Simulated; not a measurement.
# ScPbS4: from a guess to a relaxed structure, part 2 of 3

The task: take a trial cell of ScPbS4 to zero force and stress.

DFT PBE, scalar-relativistic, plane waves, PAW. Earlier steps stand in the parts before.

### Step 3. A loose first relaxation

input.yaml reads:

```yaml
crystal:
  lattice:
    - [0.0, 4.32569315, 4.32569315]
    - [4.32569315, 0.0, 4.32569315]
    - [4.32569315, 4.32569315, 0.0]
  atoms:
    - { symbol: Sc, position: [0.0, 0.0, 0.0] }
    - { symbol: Pb, position: [0.75, 0.75, 0.75] }
    - { symbol: S, position: [0.87513903, 0.37495366, 0.37495366] }
    - { symbol: S, position: [0.37495366, 0.37495366, 0.37495366] }
    - { symbol: S, position: [0.37495366, 0.87513903, 0.37495366] }
    - { symbol: S, position: [0.37495366, 0.37495366, 0.87513903] }
basis:
  ecutwfc: 420
kpoints:
  mp_grid: { grid: [4, 4, 4] }
hamiltonian:
  xc: pbe
scf:
  occupations: { method: gaussian, width: 0.1 }
  lower_state_search: "off"
output:
  forces: true
  stress: true
  eigenvalues: true
relax:
  adjacent_minimum: "off"
  f_tol: 0.04
  max_steps: 70
  cell: { stress_tol: 0.4 }
```

The run is started by

```console
$ dft run input.yaml --threads 1 --pin off --max-ram 2048MiB --backend cpu --events-out ev --progress --plain --runs-dir out
```

The program printed:

```text
Warning: RAYON_NUM_THREADS=1 ignored (pool sized by the plan → 1); use --threads N
Engine: dft, aarch64-unknown-linux-gnu
Pseudopotentials: kind: paw
Pseudopotential: Sc, paw, valence charge 11, recommended cutoff 420 eV (normal), Sc.paw
Pseudopotential: Pb, paw, valence charge 14, recommended cutoff 420 eV (normal), Pb.paw
Pseudopotential: S, paw, valence charge 6, recommended cutoff 420 eV (normal), S.paw
Functional definition: PBE
  parameter kappa = 0.804
  parameter beta = 0.06672455060314922
  exchange = pbe_x(kappa = kappa, mu = beta*pi^2/3)
  correlation = pbe_c(beta = beta)
Crystal: 6 atoms, lattice volume = 161.881 Å³
Basis set: ecut = 420 eV, 3143 PW (Γ), exchange–correlation on 90×90×90 points (8 copies of the dense FFT grid, shifted against one another)
Bands: 31, of which v1, the nominal top of the filled ones, is band 25 counted from 1 (24 counted from 0)
Symmetry: 24 space group operations
Space group: F-43m (ITA 216), of the structure as read, at distance tolerance 5.5e-5 Å
k-points: 8 of 64 (time reversal used)
Non-local potential: Sc, projectors of the file, l = 0: 3, l = 1: 2, l = 2: 3, l = 3: 1
Non-local potential: Pb, projectors of the file, l = 0: 2, l = 1: 2, l = 2: 2, l = 3: 2
Non-local potential: S, projectors of the file, l = 0: 2, l = 1: 2, l = 2: 2
PAW form: soft (Blöchl's): semilocal exchange-correlation on the pseudo side does not see the compensation charge
PAW one-centre angular grid: Sc, 590 points (default); XC on 64 Gauss nodes
PAW one-centre angular grid: Pb, 590 points (default); XC on 64 Gauss nodes
PAW one-centre angular grid: S, 110 points (default); XC on 64 Gauss nodes
Initial density: superposition of atomic densities (neutral atoms: chi_scale 0, normalization atom), corrected by the library's trained network
Initial wavefunctions: pseudopotential atomic-orbital guess
Functional: x = pbe(κ = 0.804, μ = 0.2195149727645171), c = pbe(β = 0.06672455060314922)
SCF iter   1: F=—  HF=-17646.649416 eV  |F-HF|=—  |Δ(HF+E_count)|=         —  Δρ=1.41e-3  dr2=4.56e-3  ethr=1.77e-3  ⟨swp⟩=5.2  Hψ=1015  notcnv=0
preconditioner: auto → Kerker (q_TF=auto, 2.236 Å⁻¹)  [metal: Δε(μ)=0.070 eV  Ē_g=8.847 eV  σ=0.100 eV  W_gap=0.36  n_scr=26 (ndim 8)  ℏωp=18.7 eV  f_vac=0.000  D(μ)=9.09/eV (n_scr^D=88)]
SCF iter   2: F=—  HF=-17646.649952 eV  |F-HF|=—  |Δ(HF+E_count)|=   5.35e-4  Δρ=7.39e-4  dr2=1.33e-3  ethr=9.30e-6  ⟨swp⟩=1.5  Hψ=338  notcnv=0
SCF iter   3: F=—  HF=-17646.650314 eV  |F-HF|=—  |Δ(HF+E_count)|=   3.63e-4  Δρ=1.21e-4  dr2=3.73e-5  ethr=2.71e-6  ⟨swp⟩=2.4  Hψ=330  notcnv=0
SCF iter   4: F=—  HF=-17646.650387 eV  |F-HF|=—  |Δ(HF+E_count)|=   7.29e-5  Δρ=3.15e-5  dr2=1.96e-6  ethr=7.61e-8  ⟨swp⟩=2.2  Hψ=327  notcnv=0
iter 5 did not close the SCF: its close was put off for the readings that it lacked (scf_convergence_deferred on its scf_iter line)
SCF iter   5: F=-17646.650388 eV  HF=-17646.650388 eV  |F-HF|=6.31e-8  |Δ(HF+E_count)|=   6.77e-7  Δρ=6.78e-6  dr2=7.98e-8  ethr=4.00e-9  ⟨swp⟩=2.5  Hψ=400  notcnv=0
SCF iter   6: F=-17646.650388 eV  HF=-17646.650388 eV  |F-HF|=2.27e-9  |Δ(HF+E_count)|=   7.22e-8  Δρ=2.02e-6  dr2=1.04e-8  ethr=1.63e-10  ⟨swp⟩=2.4  Hψ=852  notcnv=0
SCF 1 converged in 6 iterations: F = -17646.650388 eV  dr2 = 1.04e-8
relax step   1: F+E_penalty+E_count = -17646.65038816 eV  Δ(F+E_penalty+E_count) = +0.000e0 eV  max|allowed force component| = 8.269e-2 eV/Å  Δτ_max = 0.0000 Å  P = -10.008 GPa  Ω = 161.881 Å³  (6 SCF iters, dr2 threshold 1.00e-7 eV, accepted)
Crystal: 6 atoms, lattice volume = 139.342 Å³
Basis set: ecut = 420 eV, 2733 PW (Γ), exchange–correlation on 90×90×90 points (8 copies of the dense FFT grid, shifted against one another)
Initial density: handed on by an earlier stage of this run
Initial wavefunctions: those handed on with the density
SCF iter   1: F=—  HF=-17648.107517 eV  |F-HF|=—  |Δ(HF+E_count)|=         —  Δρ=2.96e-2  dr2=3.72e0  ethr=3.10e-3  ⟨swp⟩=8.2  Hψ=1097  notcnv=0
preconditioner: auto → Resta (q_TF=auto, 2.292 Å⁻¹)  ε∞=6.0  [insulator: Δε(μ)=0.122 eV  Ē_g=9.017 eV  σ=0.100 eV  W_gap=0.53  n_scr=26 (ndim 8)  ℏωp=20.1 eV  f_vac=0.000  D(μ)=6.92/eV (n_scr^D=58)  ε∞_Penn≈6.0]
SCF iter   2: F=—  HF=-17647.933426 eV  |F-HF|=—  |Δ(HF+E_count)|=   1.74e-1  Δρ=1.21e-2  dr2=6.48e-1  ethr=3.10e-3  ⟨swp⟩=1.0  Hψ=312  notcnv=0
preconditioner: auto → Kerker (q_TF=auto, 2.292 Å⁻¹)  [metal: Δε(μ)=0.014 eV  Ē_g=9.134 eV  σ=0.100 eV  W_gap=0.08  n_scr=26 (ndim 8)  ℏωp=20.1 eV  f_vac=0.000  D(μ)=9.17/eV (n_scr^D=112)]
SCF iter   3: F=—  HF=-17647.897563 eV  |F-HF|=—  |Δ(HF+E_count)|=   3.59e-2  Δρ=2.56e-3  dr2=1.54e-2  ethr=1.32e-3  ⟨swp⟩=1.5  Hψ=255  notcnv=0
SCF iter   4: F=—  HF=-17647.897193 eV  |F-HF|=—  |Δ(HF+E_count)|=   3.71e-4  Δρ=8.61e-4  dr2=1.17e-3  ethr=3.15e-5  ⟨swp⟩=2.4  Hψ=367  notcnv=0
SCF iter   5: F=—  HF=-17647.897022 eV  |F-HF|=—  |Δ(HF+E_count)|=   1.71e-4  Δρ=2.37e-4  dr2=7.41e-5  ethr=2.39e-6  ⟨swp⟩=2.0  Hψ=297  notcnv=0
SCF iter   6: F=—  HF=-17647.897084 eV  |F-HF|=—  |Δ(HF+E_count)|=   6.20e-5  Δρ=6.23e-5  dr2=7.94e-6  ethr=1.51e-7  ⟨swp⟩=2.6  Hψ=417  notcnv=0
SCF iter   7: F=-17647.897083 eV  HF=-17647.897083 eV  |F-HF|=2.70e-7  |Δ(HF+E_count)|=   4.88e-7  Δρ=1.53e-5  dr2=4.56e-7  ethr=1.22e-9  ⟨swp⟩=3.1  Hψ=1041  notcnv=0
SCF 2 converged in 7 iterations: F = -17647.897083 eV  dr2 = 4.56e-7
relax step   2: F+E_penalty+E_count = -17647.89708307 eV  Δ(F+E_penalty+E_count) = -1.247e0 eV  max|allowed force component| = 7.674e-2 eV/Å  Δτ_max = 0.0130 Å  P = -7.039 GPa  Ω = 139.342 Å³  energy of the carried Pulay correction = +1.575e-3 eV  (7 SCF iters, dr2 threshold 6.00e-7 eV, accepted)
Crystal: 6 atoms, lattice volume = 118.997 Å³
Basis set: ecut = 420 eV, 2277 PW (Γ), exchange–correlation on 90×90×90 points (8 copies of the dense FFT grid, shifted against one another)
SCF iter   1: F=—  HF=-17648.650113 eV  |F-HF|=—  |Δ(HF+E_count)|=         —  Δρ=3.07e-2  dr2=3.34e0  ethr=3.10e-3  ⟨swp⟩=8.6  Hψ=1114  notcnv=0
preconditioner: auto → Kerker (q_TF=auto, 2.353 Å⁻¹)  [metal: Δε(μ)=0.036 eV  Ē_g=9.589 eV  σ=0.100 eV  W_gap=0.20  n_scr=26 (ndim 8)  ℏωp=21.8 eV  f_vac=0.000  D(μ)=7.38/eV (n_scr^D=64)]
SCF iter   2: F=—  HF=-17648.474874 eV  |F-HF|=—  |Δ(HF+E_count)|=   1.75e-1  Δρ=1.48e-2  dr2=8.47e-1  ethr=3.10e-3  ⟨swp⟩=2.0  Hψ=336  notcnv=0  defer=4
SCF iter   3: F=—  HF=-17648.413146 eV  |F-HF|=—  |Δ(HF+E_count)|=   6.17e-2  Δρ=2.47e-3  dr2=1.25e-2  ethr=1.73e-3  ⟨swp⟩=2.0  Hψ=264  notcnv=0  defer=5
SCF iter   4: F=—  HF=-17648.412242 eV  |F-HF|=—  |Δ(HF+E_count)|=   9.05e-4  Δρ=3.89e-4  dr2=1.43e-4  ethr=2.55e-5  ⟨swp⟩=1.8  Hψ=299  notcnv=0  defer=5
SCF iter   5: F=—  HF=-17648.412318 eV  |F-HF|=—  |Δ(HF+E_count)|=   7.68e-5  Δρ=1.28e-4  dr2=1.46e-5  ethr=2.91e-7  ⟨swp⟩=2.1  Hψ=439  notcnv=0  defer=6
SCF iter   6: F=—  HF=-17648.412322 eV  |F-HF|=—  |Δ(HF+E_count)|=   3.76e-6  Δρ=2.37e-5  dr2=1.02e-6  ethr=2.98e-8  ⟨swp⟩=2.6  Hψ=426  notcnv=0  defer=6
SCF iter   7: F=-17648.412322 eV  HF=-17648.412322 eV  |F-HF|=6.78e-8  |Δ(HF+E_count)|=   1.92e-7  Δρ=7.08e-6  dr2=9.69e-8  ethr=1.22e-9  ⟨swp⟩=7.9  Hψ=1011  notcnv=0
SCF 3 converged in 7 iterations: F = -17648.412322 eV  dr2 = 9.69e-8
relax step   3: F+E_penalty+E_count = -17648.41232227 eV  Δ(F+E_penalty+E_count) = -5.152e-1 eV  max|allowed force component| = 5.555e-2 eV/Å  Δτ_max = 0.0302 Å  P = +0.056 GPa  Ω = 118.997 Å³  energy of the carried Pulay correction = +3.214e-3 eV  (7 SCF iters, dr2 threshold 6.00e-7 eV, accepted)
Crystal: 6 atoms, lattice volume = 118.952 Å³
iter 1 solved again at ethr=1.71e-6 eV; its pass at ethr=3.10e-3 eV (dr2=8.38e-4 eV) is discarded
SCF iter   1: F=—  HF=-17648.412146 eV  |F-HF|=—  |Δ(HF+E_count)|=         —  Δρ=7.11e-4  dr2=6.51e-4  ethr=1.71e-6  ⟨swp⟩=2.6  Hψ=1247  notcnv=0
preconditioner: auto → Kerker (q_TF=auto, 2.353 Å⁻¹)  [metal: Δε(μ)=0.010 eV  Ē_g=9.889 eV  σ=0.100 eV  W_gap=0.06  n_scr=26 (ndim 8)  ℏωp=21.8 eV  f_vac=0.000  D(μ)=9.84/eV (n_scr^D=112)]
SCF iter   2: F=—  HF=-17648.412093 eV  |F-HF|=—  |Δ(HF+E_count)|=   5.28e-5  Δρ=4.23e-4  dr2=2.40e-4  ethr=1.33e-6  ⟨swp⟩=1.0  Hψ=248  notcnv=0
SCF iter   3: F=—  HF=-17648.412067 eV  |F-HF|=—  |Δ(HF+E_count)|=   2.61e-5  Δρ=6.33e-5  dr2=9.75e-6  ethr=4.90e-7  ⟨swp⟩=2.0  Hψ=326  notcnv=0
SCF iter   4: F=—  HF=-17648.412127 eV  |F-HF|=—  |Δ(HF+E_count)|=   5.96e-5  Δρ=2.32e-5  dr2=3.52e-7  ethr=1.99e-8  ⟨swp⟩=2.0  Hψ=334  notcnv=0
iter 5 did not close the SCF: its close was put off for the readings that it lacked (scf_convergence_deferred on its scf_iter line)
SCF iter   5: F=-17648.412127 eV  HF=-17648.412127 eV  |F-HF|=8.73e-9  |Δ(HF+E_count)|=   7.76e-8  Δρ=3.83e-6  dr2=1.94e-8  ethr=7.19e-10  ⟨swp⟩=2.1  Hψ=359  notcnv=0
SCF iter   6: F=-17648.412127 eV  HF=-17648.412127 eV  |F-HF|=2.55e-11  |Δ(HF+E_count)|=  2.55e-11  Δρ=6.59e-7  dr2=5.31e-10  ethr=3.96e-11  ⟨swp⟩=2.6  Hψ=839  notcnv=0
SCF 4 converged in 6 iterations: F = -17648.412127 eV  dr2 = 5.31e-10
relax step   4: F+E_penalty+E_count = -17648.41212661 eV  Δ(F+E_penalty+E_count) = +1.957e-4 eV  max|allowed force component| = 5.798e-2 eV/Å  Δτ_max = 0.0227 Å  P = +0.043 GPa  Ω = 118.952 Å³  energy of the carried Pulay correction = +3.218e-3 eV  (6 SCF iters, dr2 threshold 1.93e-7 eV, rejected (line search))
Crystal: 6 atoms, lattice volume = 119.096 Å³
iter 1 solved again at ethr=8.97e-7 eV; its pass at ethr=3.10e-3 eV (dr2=4.40e-4 eV) is discarded
SCF iter   1: F=—  HF=-17648.414234 eV  |F-HF|=—  |Δ(HF+E_count)|=         —  Δρ=4.60e-4  dr2=4.29e-4  ethr=8.97e-7  ⟨swp⟩=2.4  Hψ=1223  notcnv=0
preconditioner: auto → Kerker (q_TF=auto, 2.353 Å⁻¹)  [metal: Δε(μ)=0.014 eV  Ē_g=9.892 eV  σ=0.100 eV  W_gap=0.08  n_scr=26 (ndim 8)  ℏωp=21.8 eV  f_vac=0.000  D(μ)=9.59/eV (n_scr^D=112)]
SCF iter   2: F=—  HF=-17648.414205 eV  |F-HF|=—  |Δ(HF+E_count)|=   2.91e-5  Δρ=2.50e-4  dr2=1.23e-4  ethr=8.75e-7  ⟨swp⟩=1.0  Hψ=248  notcnv=0
SCF iter   3: F=—  HF=-17648.414189 eV  |F-HF|=—  |Δ(HF+E_count)|=   1.59e-5  Δρ=4.16e-5  dr2=4.01e-6  ethr=2.52e-7  ⟨swp⟩=2.1  Hψ=302  notcnv=0
SCF iter   4: F=—  HF=-17648.414238 eV  |F-HF|=—  |Δ(HF+E_count)|=   4.90e-5  Δρ=1.31e-5  dr2=2.21e-7  ethr=8.19e-9  ⟨swp⟩=2.0  Hψ=323  notcnv=0
SCF iter   5: F=—  HF=-17648.414238 eV  |F-HF|=—  |Δ(HF+E_count)|=   8.43e-9  Δρ=2.19e-6  dr2=5.05e-9  ethr=4.50e-10  ⟨swp⟩=2.1  Hψ=441  notcnv=0
SCF iter   6: F=-17648.414238 eV  HF=-17648.414238 eV  |F-HF|=1.35e-10  |Δ(HF+E_count)|=   1.26e-9  Δρ=4.25e-7  dr2=3.87e-10  ethr=7.84e-12  ⟨swp⟩=4.8  Hψ=889  notcnv=0
SCF 5 converged in 6 iterations: F = -17648.414238 eV  dr2 = 3.87e-10
relax step   5: F+E_penalty+E_count = -17648.41423831 eV  Δ(F+E_penalty+E_count) = -1.916e-3 eV  max|allowed force component| = 1.930e-4 eV/Å  Δτ_max = 0.0111 Å  P = -0.022 GPa  Ω = 119.096 Å³  energy of the carried Pulay correction = +3.205e-3 eV  (6 SCF iters, accepted)
Basis set: ecut = 420 eV, 2277 PW (Γ), exchange–correlation on 80×80×80 points (8 copies of the dense FFT grid, shifted against one another)
Initial wavefunctions: pseudopotential atomic-orbital guess (no wavefunctions were taken with the density)
iter 1 solved again at ethr=9.77e-8 eV; its pass at ethr=3.10e-3 eV (dr2=4.79e-5 eV) is discarded
SCF iter   1: F=—  HF=-17648.412175 eV  |F-HF|=—  |Δ(HF+E_count)|=         —  Δρ=2.11e-4  dr2=6.88e-6  ethr=9.77e-8  ⟨swp⟩=3.0  Hψ=1716  notcnv=0
preconditioner: auto → Kerker (q_TF=auto, 2.353 Å⁻¹)  [metal: Δε(μ)=0.014 eV  Ē_g=9.889 eV  σ=0.100 eV  W_gap=0.08  n_scr=26 (ndim 8)  ℏωp=21.8 eV  f_vac=0.000  D(μ)=9.59/eV (n_scr^D=112)]
SCF iter   2: F=—  HF=-17648.412205 eV  |F-HF|=—  |Δ(HF+E_count)|=   3.06e-5  Δρ=1.10e-4  dr2=1.78e-6  ethr=1.40e-8  ⟨swp⟩=2.9  Hψ=437  notcnv=0
SCF iter   3: F=—  HF=-17648.412203 eV  |F-HF|=—  |Δ(HF+E_count)|=   2.25e-6  Δρ=9.44e-6  dr2=3.05e-8  ethr=3.63e-9  ⟨swp⟩=2.6  Hψ=475  notcnv=0
iter 4 did not close the SCF: its close was put off for the readings that it lacked (scf_convergence_deferred on its scf_iter line)
SCF iter   4: F=-17648.412203 eV  HF=-17648.412203 eV  |F-HF|=1.23e-9  |Δ(HF+E_count)|=   1.63e-8  Δρ=7.00e-7  dr2=1.61e-9  ethr=6.23e-11  ⟨swp⟩=2.0  Hψ=389  notcnv=0
iter 5 did not close the SCF: its close was put off for the readings that it lacked (scf_convergence_deferred on its scf_iter line)
SCF iter   5: F=-17648.412203 eV  HF=-17648.412203 eV  |F-HF|=1.46e-11  |Δ(HF+E_count)|=  1.42e-10  Δρ=1.91e-7  dr2=3.39e-11  ethr=3.29e-12  ⟨swp⟩=2.0  Hψ=408  notcnv=0
SCF iter   6: F=-17648.412203 eV  HF=-17648.412203 eV  |F-HF|=3.64e-12  |Δ(HF+E_count)|=    0.00e0  Δρ=3.11e-8  dr2=1.92e-12  ethr=1.00e-12  ⟨swp⟩=2.8  Hψ=714  notcnv=0
SCF 6 converged in 6 iterations: F = -17648.412203 eV  dr2 = 1.92e-12
relax step   6: F+E_penalty+E_count = -17648.41220316 eV  Δ(F+E_penalty+E_count) = +2.035e-3 eV  max|allowed force component| = 1.563e-4 eV/Å  Δτ_max = 0.0000 Å  P = -0.032 GPa  Ω = 119.096 Å³  stress off target by 3.22e-2 GPa  SCF on the basis re-selected at this cell (its energy is not comparable with the rows above)  (6 SCF iters)
basis re-selected at this cell: Δ(F+E_penalty+E_count) = +2.035e-3 eV, ΔP = -0.011 GPa vs the last step (what re-selecting the basis moved, of the pressure what is left beyond the Pulay correction that the steps carried, after the strain that the cell walked since its last selection, with what the two solves' SCF thresholds leave and, on support functions, any second-order correction that the steps lacked; it is no measure of the basis error at this ecutwfc). The dense FFT grid was sized anew with the basis: this SCF ran on 40×40×40 points, the steps before it on 45×45×45, so part of this shift can come from that change (see relax.cell in the input reference). This SCF's stress stands 3.22e-2 GPa from its target on what of the cell is left free (relax.cell.stress_tol is 4.00e-1 GPa) and its largest allowed force component is 1.56e-4 eV/Å (relax.f_tol is 4.00e-2 eV/Å): within both
SCF converged after 6 iterations
Free energy (F): -17648.412203 eV
Harris-Foulkes:  -17648.412203 eV  (|F-HF|=3.64e-12)
Internal energy: -17648.364263 eV  (E = F + TS)
E sigma→0 (E₀):  -17648.388233 eV
Entropy (-TS):   -0.047940 eV (-7.990 meV/atom)
Fermi energy:    10.074931 eV
--- Per-component energies (eV) ---
  E_band       = -152.488246
  E_kinetic    = 967.974798
  E_local      = -2135.060386  (includes V_loc(G=0)·N_el)
  E_nonlocal   = 550.515377
  E_hartree    = 770.528647
  E_xc         = -710.813616
  E_vxc        = -607.907710  (∫ρ·V_xc dr)
  E_paw        = -13760.848719  (= ΣΔE_a)
  E_vpaw       = -469.067705  (= ΣTr[D̂ρ^β])
  E_aug_tail   = 0.000060  (compensation charges beyond the density's cutoff)
  E_ewald      = -3330.660425
  E_smearing   = -0.047940  (= −TS)
  E_closure    = -0.000000  (closes the sum)
  Σ components = -17648.412203   (vs F -17648.412203, Δ=0.00e0)
--- Forces (eV/Å), atoms counted from 1 ---
  atom   1  Sc    -0.00000000     0.00000000     0.00000000
  atom   2  Pb     0.00000000    -0.00000000    -0.00000000
  atom   3  S     -0.00015631     0.00015631     0.00015631
  atom   4  S     -0.00015631    -0.00015631    -0.00015631
  atom   5  S      0.00015631    -0.00015631     0.00015631
  atom   6  S      0.00015631     0.00015631    -0.00015631
  max |Σ_I F_I| component: 1.39e-17 eV/Å
--- Stress (GPa, compression-positive) ---
       -0.032244       0.000000       0.000000
        0.000000      -0.032244      -0.000000
        0.000000      -0.000000      -0.032244
  P = ⅓ Tr σ = -0.0322 GPa (-0.322 kbar)
--- Band table (eV; the first three rows and the last of 8) ---
  k-point 0: bands = ["-40.9491", "-19.5393", "-19.5393", "-19.5393", "-7.3634", "-7.3634", "-7.3634", "-7.3445", "-7.3445", "-5.7859", "-1.8819", "-1.8819", "-1.8819", "1.5787", "2.7416", "4.1434", "4.1434", "4.1434", "5.6015", "5.6015", "9.5249", "9.5249", "9.5249", "10.5349", "10.5349", "10.5349", "11.6331", "11.6331", "11.6962", "11.6962", "11.6962"]
  k-point 1: bands = ["-40.9491", "-19.5400", "-19.5394", "-19.5394", "-7.3666", "-7.3618", "-7.3618", "-7.3460", "-7.3460", "-5.4881", "-2.6939", "-1.9258", "-1.9258", "1.4280", "3.1929", "4.4075", "4.4075", "5.3191", "5.7017", "5.7017", "8.9718", "9.0231", "9.0231", "10.1391", "10.3010", "10.3010", "10.5667", "11.2482", "11.2482", "11.6371", "11.7673"]
  k-point 2: bands = ["-40.9490", "-19.5408", "-19.5395", "-19.5395", "-7.3700", "-7.3607", "-7.3607", "-7.3469", "-7.3469", "-5.0036", "-3.5628", "-1.9681", "-1.9681", "1.1993", "3.8462", "4.5300", "4.5300", "6.5612", "6.5612", "6.9609", "7.4164", "7.4164", "7.4699", "10.4198", "10.5992", "10.6439", "10.6439", "11.0482", "11.2349", "11.2349", "11.6877"]
  k-point 7: bands = ["-40.9490", "-19.5403", "-19.5402", "-19.5398", "-7.3720", "-7.3641", "-7.3581", "-7.3535", "-7.3457", "-4.4112", "-4.0455", "-2.2546", "-2.1776", "1.0864", "4.5544", "4.6882", "4.7804", "6.7057", "6.8305", "6.9191", "7.2421", "7.3517", "9.0728", "9.2337", "9.6808", "10.0631", "10.3042", "10.8189", "11.2676", "11.5123", "11.5921"]
--- Relaxed structure (5 steps of the walk, 4 accepted, 1 SCFs on fresh bases) ---
  F+E_penalty+E_count = -17648.41220316 eV   max|allowed force component| = 1.563e-4 eV/Å   (the final SCF, on the basis selected at the relaxed cell)
  cell:  # Å, volume = 119.0965 Å³
    - [-1.2025077997633593e-32, 3.9050176257581644, 3.9050176257581644]
    - [3.9050176257581644, -7.643058049343386e-33, 3.9050176257581644]
    - [3.9050176257581644, 3.9050176257581644, -4.3820199482902076e-33]
  atoms:
    - { symbol: Sc, position: [-1.336759540280691e-19, 3.3418988507016975e-20, 3.3418988507017327e-19] }
    - { symbol: Pb, position: [0.7500000000000001, 0.7500000000000001, 0.7500000000000001] }
    - { symbol: S, position: [0.8815688226370324, 0.3728103924543225, 0.37281039245432257] }
    - { symbol: S, position: [0.3728103924543225, 0.3728103924543225, 0.3728103924543224] }
    - { symbol: S, position: [0.3728103924543225, 0.8815688226370324, 0.37281039245432257] }
    - { symbol: S, position: [0.3728103924543225, 0.3728103924543225, 0.8815688226370324] }
```

Run time: 19 s. Hardware: 1 thread of Arm Neoverse V2, shared host; peak memory 0.39 GiB.

The steps of the relaxation:

| step | E - E(step 1) (eV/cell) | largest force component (eV/Å) | pressure (GPa) | volume (Å³) |
| --- | --- | --- | --- | --- |
| 1 | 0.0000 | 0.0827 | -10.01 | 161.88 |
| 2 | -1.2467 | 0.0767 | -7.04 | 139.34 |
| 3 | -1.7619 | 0.0556 | 0.06 | 119.00 |
| 4 | -1.7617 | 0.0580 | 0.04 | 118.95 |
| 5 | -1.7639 | 0.0002 | -0.02 | 119.10 |
| 6 | -1.7618 | 0.0002 | -0.03 | 119.10 |

Step 1 is the start. Step 6 repeats the geometry before it on a plane-wave basis chosen anew for that cell, so its energy need not be comparable with the rows above. Step 4 was tried and not accepted.

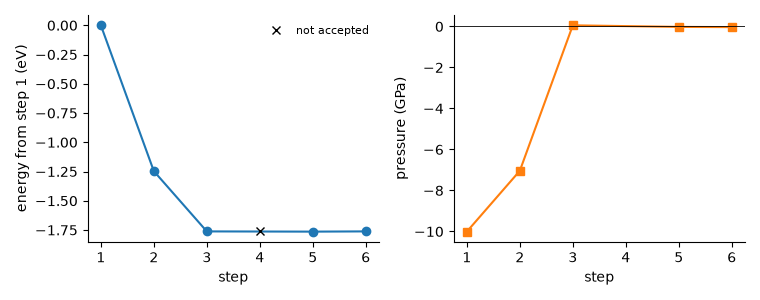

Energy and pressure along the relaxation.

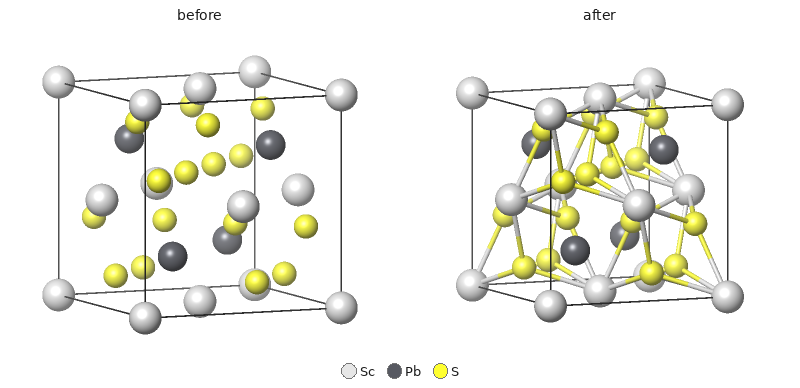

The structure before (left) and after (right) the relaxation, drawn at the same scale.

Lengths and angles in the start's conventional setting:

|  | before | after | change |
| --- | --- | --- | --- |
| a (Å) | 8.651 | 7.810 | -9.7 % |
| b (Å) | 8.651 | 7.810 | -9.7 % |
| c (Å) | 8.651 | 7.810 | -9.7 % |
| volume (Å³/atom) | 26.98 | 19.85 | -26.4 % |
| shortest distance (Å) | 3.058 | 2.713 | -11.3 % |
| space group (0.01 Å) | F-43m | F-43m | same |

The run keeps the 24 symmetry operations of the start, so it could not have lowered the symmetry.

(Part 2 of 3 ends here.)
